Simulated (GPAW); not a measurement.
Consider Al4C3 (R-3m).

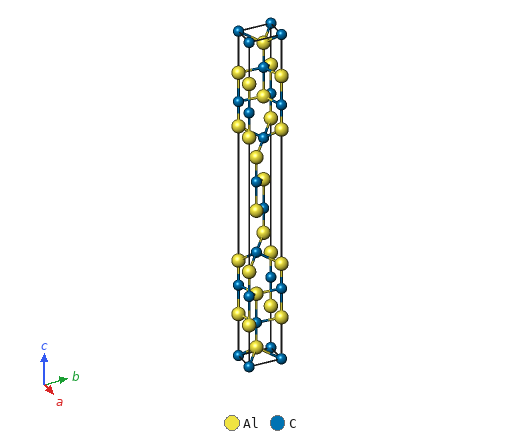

The structure (aluminium yellow, carbon blue). Bonds to atoms that aren't drawn are left out. Some periodic images of atoms are drawn too.

```
Al C
1.0
     1.66450    0.96100    8.32667
    -1.66450    0.96100    8.32667
     0.00000   -1.92200    8.32667
Al C
4 3
Cartesian
  0.0000 0.0000 17.6609
  0.0000 0.0000 7.3191
  0.0000 0.0000 21.7826
  0.0000 0.0000 3.1974
  0.0000 0.0000 0.0000
  0.0000 0.0000 19.5593
  0.0000 0.0000 5.4207
```

Absorber: atom 5, with 6 Al at 2.17 Å (distorted octahedral, site symmetry -3m). Method: GPAW, LDA, full core hole (charged cell), 28-atom cell with 6.7 Å between holes, 3×3×3 k points, dipole transitions, Gaussian full width 0.9 eV up to 4 eV, rising linearly to 3.5 eV at 25 eV.

The database entry behind the starting cell is an old determination (1934), so it need not match the best structure at ambient conditions.

Question: Predict the near-edge structure at the C K edge.

Main maxima up to 24 eV above the zero (height): 2.7 eV (2.55), 5.7 eV (2.31) and 18.7 eV (1.11). A K edge sees empty p states on the absorber. The total-energy difference plus the lowest empty eigenvalue puts the zero at 286.47 eV. One term is added: -6.67 eV, since the hole is spin-paired here and a spin-polarised one costs that much less in the free atom (computed apart). The photon energy is then 279.80 eV. The functional and the charged cell's background leave an error in such absolute values: in the free atom LDA prices this hole 2.9 eV below PBE (computed apart), and PBE is itself good to a few eV.

The C K spectrum (energy from the lowest empty level; intensity scaled to a mean of 1 over the first 20 eV; polarised curves are means over the symmetry-equivalent atoms):

| E (eV) | isotropic | ε ⊥ c | ε ∥ c |
| --- | --- | --- | --- |
| -2.0 | 0.00 | 0.00 | 0.00 |
| -0.5 | 0.00 | 0.00 | 0.00 |
| 1.0 | 0.46 | 0.55 | 0.27 |
| 2.5 | 2.36 | 2.37 | 2.34 |
| 4.0 | 1.64 | 1.26 | 2.40 |
| 5.5 | 2.27 | 2.58 | 1.64 |
| 7.0 | 1.25 | 1.60 | 0.54 |
| 8.5 | 0.84 | 0.89 | 0.74 |
| 10.0 | 0.66 | 0.71 | 0.56 |
| 11.5 | 0.44 | 0.35 | 0.64 |
| 13.0 | 0.27 | 0.22 | 0.38 |
| 14.5 | 0.50 | 0.40 | 0.71 |
| 16.0 | 0.87 | 0.83 | 0.96 |
| 17.5 | 1.04 | 1.10 | 0.92 |
| 19.0 | 1.10 | 1.17 | 0.97 |
| 20.5 | 0.83 | 0.84 | 0.80 |
| 22.0 | 0.54 | 0.58 | 0.45 |
| 23.5 | 0.41 | 0.43 | 0.37 |
| 25.0 | 0.40 | 0.39 | 0.40 |
| 26.5 | 0.39 | 0.38 | 0.40 |
| 28.0 | 0.37 | 0.36 | 0.39 |

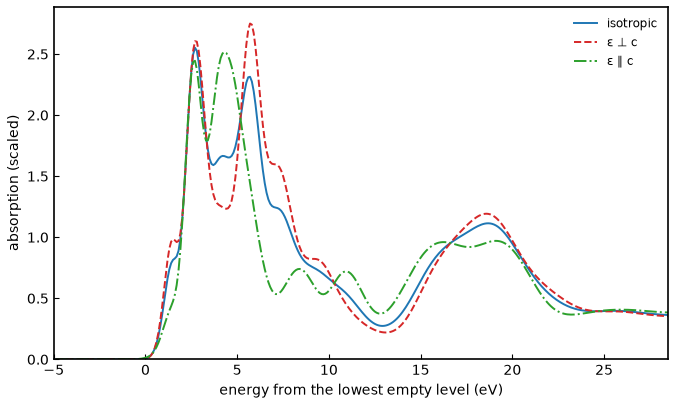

The C K edge.

The crystal has 2 inequivalent C sites and not all are shown here, while a measurement adds them all. The mesh is coarse (0.37 Å⁻¹ between points), so small maxima may be mesh ripples. The structure is a published determination, not relaxed.

Measured cost of the runs behind these results (GPAW, LDA, Al4C3, cutoff 430 eV), all on 4 MPI ranks of Intel Xeon Platinum 8559C (Emerald Rapids), shared host:

| run | atoms | k-mesh | spectrum's k-mesh | empty bands | core hole | wall time |
| --- | --- | --- | --- | --- | --- | --- |
| SCF | 7 | 9×9×9 | – | – | – | 2.7 min |
| core-level spectrum | 28 | 3×3×3 | 3×3×3 | 192 | FCH | 5.1 min |

[Banner, clock and machine lines of the logs are left out without a mark of their own.]

[Logs are printed without paths, hosts, clocks, repeated set-up lines and the standing remarks that a program may print on its own settings, such as how far it seeks lower states.]

[Hosts, paths, dates, database ids (printed as entryN), source tags and the programs' standing remarks are cut or masked in the printed files.]

[Lists of maxima count a maximum above −3 eV only where it reaches 4 % of the highest in the window and stands out from its surroundings by 2 % of it (1.5 % where it reaches 55 %); shoulders and weaker maxima are passed over, and of the rest the first, up to two pre-edge ones and the few strongest are named.]
